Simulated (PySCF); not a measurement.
# Run report: CH9BNSi (charge −1), single-point calculation

CH9BNSi, charge −1, computed with TPSSh/ANO-RCC-VDZ, RKS, sfX2C (PySCF 2.14.0).

The geometry comes from this level: GFN2-xTB.

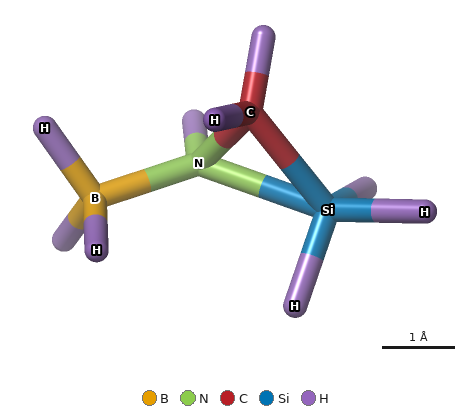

*The structure as given in the input (stick view, seen at a tilt).*

## Results in brief

- outcome: converged
- total energy: −413.273070 hartree
- basis functions: 58
- HOMO: −0.57 eV
- LUMO: 3.77 eV
- hardware: 1 thread of Arm Neoverse V2, 24 GiB of memory available, shared host
- wall time: 25 s
- peak memory: 0.34 GiB

## Remarks

The record of the run, not the program, notes: dipole of an ion depends on the origin.

## The input (job.py)
```python
from pyscf import gto, dft

molecule = gto.Mole()
molecule.atom = 'input.xyz'
molecule.verbose = 4
molecule.basis = 'ano-rcc-vdz'
molecule.charge = -1
molecule.spin = 0
molecule.max_memory = 1860
molecule.build()

mf = dft.RKS(molecule)
mf.xc = 'tpssh'
mf = mf.sfx2c1e()
mf.grids.level = 4
mf.conv_tol = 1e-10
mf.kernel()
if not mf.converged:
    mf = mf.newton().run(mf.mo_coeff, mf.mo_occ)

e_tot = mf.e_tot
print('E = %.10f Eh' % e_tot)
```

## File input.xyz
```
13
CH9BNSi
B     -1.084340     1.331120    -0.416260
N     -0.168200     0.061300    -0.545850
C      1.152240     0.111250     0.118820
Si     0.302150    -1.449850     0.648610
H     -2.129990     1.107100    -1.001050
H     -1.286160     1.558660     0.757270
H     -0.513560     2.283350    -0.940770
H     -0.043910    -0.104380    -1.538090
H      2.004590     0.130000    -0.560130
H      1.221910     0.939680     0.814530
H      0.239640    -2.429020    -0.455280
H     -0.872710    -1.260480     1.493290
H      1.178360    -2.278730     1.624920
```

Launch command:
```bash
OMP_NUM_THREADS=1 python job.py
```

## The program's output
```
PySCF version 2.14.0

[INPUT] num. atoms = 13
[INPUT] num. electrons = 42
[INPUT] charge = -1
[INPUT] spin (= nelec alpha-beta = 2S) = 0
[INPUT] symmetry False subgroup None
[INPUT] Mole.unit = angstrom
[INPUT] Symbol           X                Y                Z      unit          X                Y                Z       unit  Magmom
[INPUT]  1 B     -1.084340000000   1.331120000000  -0.416260000000 AA   -2.049105625911   2.515452238931  -0.786617396611 Bohr   0.0
[INPUT]  2 N     -0.168200000000   0.061300000000  -0.545850000000 AA   -0.317851934152   0.115840211436  -1.031507005094 Bohr   0.0
[INPUT]  3 C      1.152240000000   0.111250000000   0.118820000000 AA    2.177418029769   0.210232031358   0.224537258121 Bohr   0.0
[INPUT]  4 Si     0.302150000000  -1.449850000000   0.648610000000 AA    0.570980748537  -2.739819421701   1.225695261654 Bohr   0.0
[INPUT]  5 H     -2.129990000000   1.107100000000  -1.001050000000 AA   -4.025097748062   2.092115792506  -1.891710336996 Bohr   0.0
[INPUT]  6 H     -1.286160000000   1.558660000000   0.757270000000 AA   -2.430490152371   2.945440521315   1.431032902349 Bohr   0.0
[INPUT]  7 H     -0.513560000000   2.283350000000  -0.940770000000 AA   -0.970487748532   4.314906146526  -1.777797646207 Bohr   0.0
[INPUT]  8 H     -0.043910000000  -0.104380000000  -1.538090000000 AA   -0.082977874130  -0.197249612882  -2.906568854932 Bohr   0.0
[INPUT]  9 H      2.004590000000   0.130000000000  -0.560130000000 AA    3.788126092042   0.245664396193  -1.058492294153 Bohr   0.0
[INPUT] 10 H      1.221910000000   0.939680000000   0.814530000000 AA    2.309075248867   1.775737844731   1.539238620242 Bohr   0.0
[INPUT] 11 H      0.239640000000  -2.429020000000  -0.455280000000 AA    0.452853968491  -4.590182551091  -0.860354509992 Bohr   0.0
[INPUT] 12 H     -0.872710000000  -1.260480000000   1.493290000000 AA   -1.649182886169  -2.381961985492   2.821909124552 Bohr   0.0
[INPUT] 13 H      1.178360000000  -2.278730000000   1.624920000000 AA    2.226777676142  -4.306175611830   3.070653774328 Bohr   0.0

nuclear repulsion = 171.323982256344
number of shells = 17
number of NR pGTOs = 248
number of NR cGTOs = 58
basis = ano-rcc-vdz
ecp = {}

******** <class 'pyscf.x2c.sfx2c1e.sfX2C1eRKS'> ********
method = sfX2C1eRKS
initial guess = minao
damping factor = 0
level_shift factor = 0
DIIS = <class 'pyscf.scf.diis.CDIIS'>
diis_start_cycle = 1
diis_space = 8
diis_damp = 0
SCF conv_tol = 1e-10
SCF conv_tol_grad = None
SCF max_cycles = 50
direct_scf = True
direct_scf_tol = 1e-13
XC library pyscf.dft.libxc version 7.0.0
    S. Lehtola, C. Steigemann, M. J.T. Oliveira, and M. A.L. Marques.,  SoftwareX 7, 1–5 (2018)
XC functionals = tpssh
radial grids:
    Treutler-Ahlrichs [JCP 102, 346 (1995); DOI:10.1063/1.469408] (M4) radial grids

becke partition: Becke, JCP 88, 2547 (1988); DOI:10.1063/1.454033
pruning grids: <function nwchem_prune>
grids dens level: 4
symmetrized grids: False
atomic radii adjust function: <function treutler_atomic_radii_adjust>
small_rho_cutoff = 0

******** <class 'pyscf.x2c.sfx2c1e.SpinFreeX2CHelper'> ********
approx = 1e
xuncontract = 1
Set gradient conv threshold to 1e-05
Initial guess from minao.
tot grids = 254880
init E= -413.333327545365
  HOMO = -0.251238270757278  LUMO = -0.021201101878868  gap/eV = 6.25963
cycle= 1 E= -413.184556090928  delta_E= 0.149  |g|= 0.499  |ddm|= 4.78
  HOMO = 0.0686341509453561  LUMO = 0.152875400224705  gap/eV = 2.29232
cycle= 2 E= -413.107020833021  delta_E= 0.0775  |g|= 0.752  |ddm|= 3.63
  HOMO = -0.0229961497534934  LUMO = 0.137622619842585  gap/eV = 4.37066
cycle= 3 E= -413.268994799396  delta_E= -0.162  |g|= 0.127  |ddm|= 2.42
  HOMO = -0.0198953824491277  LUMO = 0.138565317952998  gap/eV = 4.31194
cycle= 4 E= -413.27286327307  delta_E= -0.00387  |g|= 0.0273  |ddm|= 0.255
  HOMO = -0.0205079360076315  LUMO = 0.138779736658525  gap/eV = 4.33444
cycle= 5 E= -413.273038418643  delta_E= -0.000175  |g|= 0.0102  |ddm|= 0.0715
  HOMO = -0.020727238021889  LUMO = 0.138498103479338  gap/eV = 4.33274
cycle= 6 E= -413.273068780829  delta_E= -3.04e-05  |g|= 0.00224  |ddm|= 0.0256
  HOMO = -0.0207820050073686  LUMO = 0.138454867583817  gap/eV = 4.33306
cycle= 7 E= -413.273070362294  delta_E= -1.58e-06  |g|= 0.0002  |ddm|= 0.00599
  HOMO = -0.0207961914984316  LUMO = 0.138459931224583  gap/eV = 4.33358
cycle= 8 E= -413.273070379281  delta_E= -1.7e-08  |g|= 5.22e-05  |ddm|= 0.000899
  HOMO = -0.0207904618692301  LUMO = 0.138461452325566  gap/eV = 4.33347
cycle= 9 E= -413.273070380365  delta_E= -1.08e-09  |g|= 1.04e-05  |ddm|= 0.000186
  HOMO = -0.0207918332293155  LUMO = 0.138460610892667  gap/eV = 4.33348
cycle= 10 E= -413.273070380408  delta_E= -4.29e-11  |g|= 1.26e-06  |ddm|= 3.19e-05
  HOMO = -0.0207917329399614  LUMO = 0.138460695267105  gap/eV = 4.33348
```

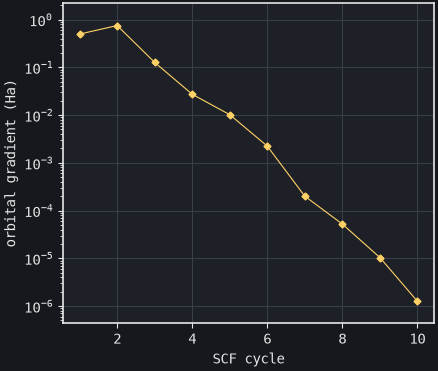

*Convergence of the self-consistent field: orbital gradient against the SCF cycle.*

The residual falls almost steadily, with no more than small rises.

```
Extra cycle  E= -413.273070380408  delta_E=    0  |g|= 9.73e-07  |ddm|= 8.37e-06
converged SCF energy = -413.273070380408
E = -413.2730703804 Eh
```

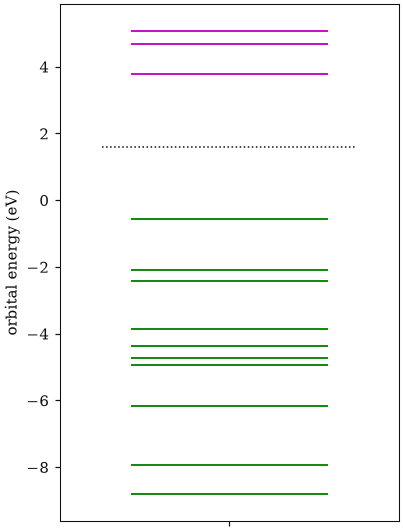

*Orbital energies near the frontier; the dotted line parts filled from empty levels, and levels within 0.02 eV of each other stand side by side.*

Highest filled −0.57 eV, lowest empty 3.77 eV, 4.34 eV apart.
